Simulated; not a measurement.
# Single-point calculation, with input and output: C3H3FSe

- system: C3H3FSe, SMILES FCC=C=[Se]
- method: RKS RPBE-d4/pcseg-2

The geometry comes from this level: PBE0-D4/def2-TZVP. Figures and captions count atoms from 1; the log counts them from 0 in places.

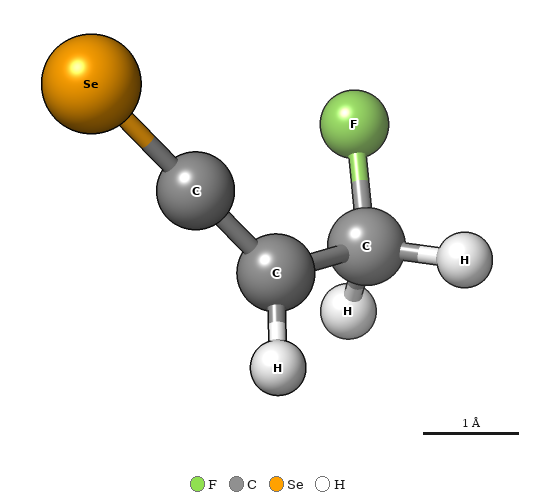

**Figure 1.** The structure (ball-and-stick view, seen at a tilt).

**The input**
```yaml
crystal:
  periodic: [false, false, false]
  atoms:
    - {symbol: F, position_ang: [1.473642, 0.758205, 0.506863]}
    - {symbol: C, position_ang: [0.646305, -0.312080, 0.731912]}
    - {symbol: C, position_ang: [-0.531220, -0.298261, -0.193112]}
    - {symbol: C, position_ang: [-0.752254, 0.611574, -1.099143]}
    - {symbol: Se, position_ang: [-1.036559, 1.795027, -2.275242]}
    - {symbol: H, position_ang: [0.310185, -0.270456, 1.774517]}
    - {symbol: H, position_ang: [1.228983, -1.229789, 0.590464]}
    - {symbol: H, position_ang: [-1.246983, -1.111420, -0.092058]}
basis:
  gaussian: {orbitals: pcseg-2, fitting: {mean_field: cc-pVTZ-jkfit}}
hamiltonian: {xc: {name: RPBE}, dispersion: d4}
accuracy: high
scf: {lower_state_search: light}
output: {forces: true}
```

Command:
```bash
dft run in.yaml --threads 4 --pin off --events-out ev --progress --plain --max-ram 10444MiB
```

**Output**
```
Functional definition: RPBE
  name "RPBE"
  cite "Hammer, Hansen & Nørskov, Phys. Rev. B 59, 7413 (1999) doi:10.1103/PhysRevB.59.7413"
  cite "Perdew, Burke & Ernzerhof, Phys. Rev. Lett. 77, 3865 (1996) doi:10.1103/PhysRevLett.77.3865"
  parameter kappa = 0.804
  parameter beta = 0.06672455060314922
  exchange = rpbe_x(kappa = kappa, mu = beta*pi^2/3)
  correlation = pbe_c(beta = beta)
613 factors; integrals over basis functions are off by at most 7.8e-1 eV
mean field evaluation 1: about -71195.6115 eV, gradient 1.1e2 eV
mean field evaluation 2: about -70874.5142 eV, gradient 2.8e2 eV
mean field evaluation 4: about -71219.7560 eV, gradient 4.4e1 eV
mean field evaluation 8: about -71224.5378 eV, gradient 1.7e-1 eV
mean field evaluation 16: about -71224.5388 eV, gradient 1.1e-4 eV
mean field -71224.53882459 eV, -2617.4535240773 hartree, gradient 4.3e-8 eV, S^2 0.000000; 0 other end points of the search recorded, 0 dependent functions left out
the calculation of the forces begins
reference -71224.53882852 eV, -2617.4535242217 hartree; 32, 32 occupied and 173, 173 virtual orbitals, 613 factors
Total energy: -71225.15004278 eV, -2617.4759859314 hartree
Atom 0 at     1.473642     0.758205     0.506863 Å, force     0.616227     0.747261    -0.127217 eV/Å
Atom 1 at     0.646305    -0.312080     0.731912 Å, force    -0.237768    -0.456149     0.185126 eV/Å
Atom 2 at    -0.531220    -0.298261    -0.193112 Å, force    -0.101312    -0.415008     0.256419 eV/Å
Atom 3 at    -0.752254     0.611574    -1.099143 Å, force    -0.055544     0.024438    -0.062626 eV/Å
Atom 4 at    -1.036559     1.795027    -2.275242 Å, force    -0.122697     0.572441    -0.557509 eV/Å
Atom 5 at     0.310185    -0.270456     1.774517 Å, force    -0.091375    -0.024597     0.270235 eV/Å
Atom 6 at     1.228983    -1.229789     0.590464 Å, force     0.129428    -0.255011    -0.014316 eV/Å
Atom 7 at    -1.246983    -1.111420    -0.092058 Å, force    -0.136958    -0.193376     0.049889 eV/Å
Dipole moment:    -0.142173    -0.382735     0.199373 e Å
```

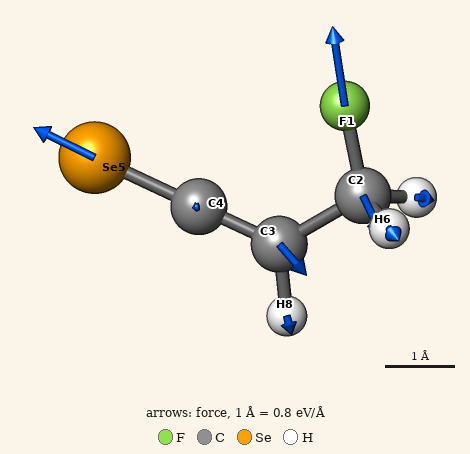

**Figure 2.** Forces on the atoms as blue arrows (ball-and-stick view, seen at a tilt; atoms are numbered from 1 in the order of the input). The largest act on F1 (0.98 eV/Å); Se5 (0.81 eV/Å); C2 (0.55 eV/Å); C3 (0.50 eV/Å). The geometry is not a stationary point of this energy.

**Key numbers**

- outcome: converged
- total energy: −71225.1500 eV
- mean-field energy: −71224.5388 eV
- dispersion energy: −0.6112 eV
- SCF solution under orbital rotations: stable
- largest force (length of the vector): 0.977 eV/Å
- dipole moment: 2.18 D
- hardware: 4 threads of AMD EPYC, 23 GiB of memory available, shared host
- wall time: 3.1 s (CPU time 11 s)
- peak memory: 0.3 GiB
